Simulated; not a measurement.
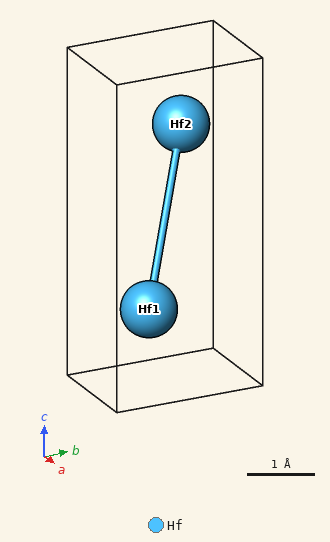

Figure 1. The structure as given in the input (ball-and-stick view of the cell of the calculation, seen slightly off an axis; atoms are numbered from 1 in the order of the input). Near neighbours in the crystal (not all of them lie inside the picture): Hf has 12 Hf at 3.06 to 3.07 Å.

## Hf: single-point calculation

- system: Hf (P6₃/mmc, 2 atoms in the cell)
- method: DFT LDA, scalar-relativistic, plane waves, PAW, no spin polarisation

The structure derives from a Materials Project entry. It belongs to a series of runs on one base structure; here: band edges of the strained film's bulk. Figures and captions count atoms from 1; the log counts them from 0 in places.

### Input file
```yaml
crystal:
  lattice:
    - [3.059295623, 0.0, 0.0]
    - [-1.5296478115, 2.6494277272, 0.0]
    - [0.0, 0.0, 5.0239962095]
  atoms:
    - { symbol: Hf, position: [0.6666666667, 0.3333333333, 0.25] }
    - { symbol: Hf, position: [0.3333333333, 0.6666666667, 0.75] }
basis:
  ecutwfc: 420
kpoints:
  mp_grid: { grid: [12, 12, 7] }
hamiltonian:
  xc: lda
scf:
  occupations: { method: gaussian, width: 0.1 }
output:
  forces: true
  stress: true
  eigenvalues: true
```

Hardware: 8 threads of Arm Neoverse V2, 24 GiB of memory available, shared host.

Launched with:
```bash
dft run input.yaml --threads 8 --pin off --max-ram 20480MiB --backend cpu --events-out ev --progress --plain --runs-dir out
```

### Output
```
Engine: dft, aarch64-unknown-linux-gnu
Pseudopotentials: kind: paw
Pseudopotential: Hf, paw, valence charge 26, recommended cutoff 420 eV (normal), Hf.paw
Functional definition: SPW92
  exchange = slater_x
  correlation = pw_c
Crystal: 2 atoms, lattice volume = 40.721 Å³
Basis set: ecut = 420 eV, 785 PW (Γ)
Bands: 32, of which v1, the nominal top of the filled ones, is band 26 counted from 1 (25 counted from 0)
Symmetry: 24 space group operations
Space group: P63/mmc (ITA 194), of the structure as read, at distance tolerance 3.4e-5 Å
k-points: 76 of 1008
Non-local potential: Hf, projectors of the file, l = 0: 3, l = 1: 2, l = 2: 2, l = 3: 3
PAW form: soft (Blöchl's): semilocal exchange-correlation on the pseudo side does not see the compensation charge
PAW frozen core: Hf, regenerated for the run's functional, and the local potential with it (the file was generated under x = pbe(κ = 0.804, μ = 0.2195149727645171), c = pbe(β = 0.06672455060314922))
PAW one-centre angular grid: Hf, 590 points (default); XC on 64 Gauss nodes
Initial density: superposition of atomic densities (neutral atoms: chi_scale 0, normalization atom), corrected by the library's trained network
Initial wavefunctions: pseudopotential atomic-orbital guess
Functional: x = slater, c = lda
SCF iter   1: F=—  HF=-30953.697005 eV  |F-HF|=—  |Δ(HF+E_count)|=         —  Δρ=4.41e-3  dr2=2.31e-3  ethr=1.77e-3  ⟨swp⟩=4.6  Hψ=8028  notcnv=0
preconditioner: auto → Kerker (q_TF=auto, 2.842 Å⁻¹)  [metal: Δε(μ)=0.023 eV  Ē_g=17.640 eV  σ=0.100 eV  W_gap=0.13  n_scr=22 (ndim 8)  ℏωp=40.3 eV  f_vac=0.000  D(μ)=2.02/eV (n_scr^D=22)]
SCF iter   2: F=—  HF=-30953.696790 eV  |F-HF|=—  |Δ(HF+E_count)|=   2.15e-4  Δρ=2.62e-3  dr2=9.13e-4  ethr=4.43e-6  ⟨swp⟩=2.0  Hψ=4582  notcnv=0
SCF iter   3: F=—  HF=-30953.696892 eV  |F-HF|=—  |Δ(HF+E_count)|=   1.01e-4  Δρ=1.04e-3  dr2=2.16e-4  ethr=1.76e-6  ⟨swp⟩=2.0  Hψ=3411  notcnv=0
SCF iter   4: F=—  HF=-30953.696870 eV  |F-HF|=—  |Δ(HF+E_count)|=   2.11e-5  Δρ=2.04e-4  dr2=1.39e-5  ethr=4.16e-7  ⟨swp⟩=2.0  Hψ=3692  notcnv=0
SCF iter   5: F=—  HF=-30953.696858 eV  |F-HF|=—  |Δ(HF+E_count)|=   1.23e-5  Δρ=2.84e-5  dr2=3.45e-7  ethr=2.67e-8  ⟨swp⟩=2.0  Hψ=4154  notcnv=0
SCF iter   6: F=-30953.696858 eV  HF=-30953.696858 eV  |F-HF|=1.40e-8  |Δ(HF+E_count)|=   7.15e-8  Δρ=9.14e-6  dr2=2.26e-8  ethr=1.92e-10  ⟨swp⟩=8.1  Hψ=11855  notcnv=0
SCF 1 converged in 6 iterations: F = -30953.696858 eV  dr2 = 2.26e-8
  greatest PAW one-centre occupation: 0.998 electrons in one spin orbital (limit 2), on the Hf atom at site 1 (counted from 0), in its partial waves of l = 3
SCF converged after 6 iterations
Free energy (F): -30953.696858 eV
Harris-Foulkes:  -30953.696858 eV  (|F-HF|=1.40e-8)
Internal energy: -30953.686737 eV  (E = F + TS)
E sigma→0 (E₀):  -30953.691797 eV
Entropy (-TS):   -0.010121 eV (-5.061 meV/atom)
Fermi energy:    21.699024 eV
--- Per-component energies (eV) ---
  E_band       = 174.112686
  E_kinetic    = 857.216881
  E_local      = -9662.514043  (includes V_loc(G=0)·N_el)
  E_nonlocal   = -2464.813792
  E_hartree    = 4578.733705
  E_xc         = -597.900118
  E_vxc        = -536.645058  (∫ρ·V_xc dr)
  E_paw        = -13373.625847  (= ΣΔE_a)
  E_vpaw       = 2823.386753  (= ΣTr[D̂ρ^β])
  E_aug_tail   = -0.000003  (compensation charges beyond the density's cutoff)
  E_ewald      = -10295.698005
  E_core_change = 4.914485  (= ΣΔE_core)
  E_smearing   = -0.010121  (= −TS)
  E_closure    = 0.000000  (closes the sum)
  Σ components = -30953.696858   (vs F -30953.696858, Δ=0.00e0)
--- Forces (eV/Å), atoms counted from 1 ---
  atom   1  Hf     0.00000000     0.00000000    -0.00000000
  atom   2  Hf     0.00000000    -0.00000000     0.00000000
  max |Σ_I F_I| component: 7.40e-17 eV/Å
--- Stress (GPa, compression-positive) ---
        4.075277       0.000000       0.000000
        0.000000       4.075277       0.000000
        0.000000       0.000000      -0.020293
  P = ⅓ Tr σ = 2.7101 GPa (27.101 kbar)
--- Band table (eV; the first three rows and the last of 76) ---
  k-point 0: bands = ["-39.9871", "-39.8932", "-9.2842", "-8.2798", "-8.2798", "-8.1829", "-8.1377", "-8.1377", "10.0157", "10.0347", "10.0430", "10.0557", "10.0557", "10.0674", "10.0674", "10.0718", "10.0718", "10.0838", "10.1135", "10.1135", "10.1556", "10.1591", "14.0459", "17.5995", "22.5137", "22.7429", "22.9033", "22.9033", "23.7157", "23.7157", "24.7659", "24.7659"]
  k-point 1: bands = ["-39.9825", "-39.8979", "-9.2337", "-8.2729", "-8.2729", "-8.2421", "-8.1448", "-8.1448", "10.0145", "10.0395", "10.0402", "10.0478", "10.0478", "10.0662", "10.0662", "10.0786", "10.0786", "10.0826", "10.1162", "10.1162", "10.1558", "10.1589", "14.2445", "17.5209", "22.2162", "22.5912", "22.8278", "22.8278", "23.5800", "23.5800", "25.0442", "25.0442"]
  k-point 2: bands = ["-39.9695", "-39.9110", "-9.0903", "-8.4050", "-8.2533", "-8.2533", "-8.1647", "-8.1647", "10.0143", "10.0330", "10.0410", "10.0410", "10.0497", "10.0551", "10.0551", "10.0785", "10.0946", "10.0946", "10.1192", "10.1192", "10.1563", "10.1585", "14.8073", "17.1963", "21.7101", "22.2078", "22.7366", "22.7366", "23.2733", "23.2733", "25.7099", "25.7099"]
  k-point 75: bands = ["-39.8666", "-39.8666", "-9.0291", "-9.0291", "-8.8531", "-8.7800", "-8.3769", "-8.3769", "10.0488", "10.0575", "10.0575", "10.0630", "10.0630", "10.0636", "10.0730", "10.0751", "10.0751", "10.0840", "10.0886", "10.0886", "10.1290", "10.1290", "19.7790", "19.7790", "20.0307", "20.2738", "21.6690", "21.6690", "23.9587", "24.5672", "27.4436", "27.4436"]
```

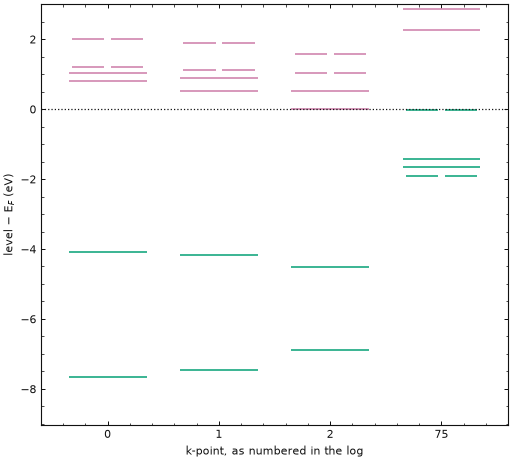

Figure 2. Kohn–Sham levels near the Fermi level (dotted) at the few k-points that the log prints; levels within 0.02 eV of each other stand side by side. The system is metallic on the full mesh.

### Summary

- outcome: converged
- space group (tolerance 0.01 Å): P6₃/mmc (194)
- electrons treated: 52
- free energy: −30953.6969 eV
- Fermi energy: 21.699 eV
- gap on the k-point mesh: none (metallic)
- pressure: 2.71 GPa
- largest force (length of the vector): under 0.001 eV/Å
- wall time: 0.72 s (CPU time 3.9 s)
- peak memory: 0.42 GiB

### Notes

Spin–orbit coupling is left out, which matters for Hf.
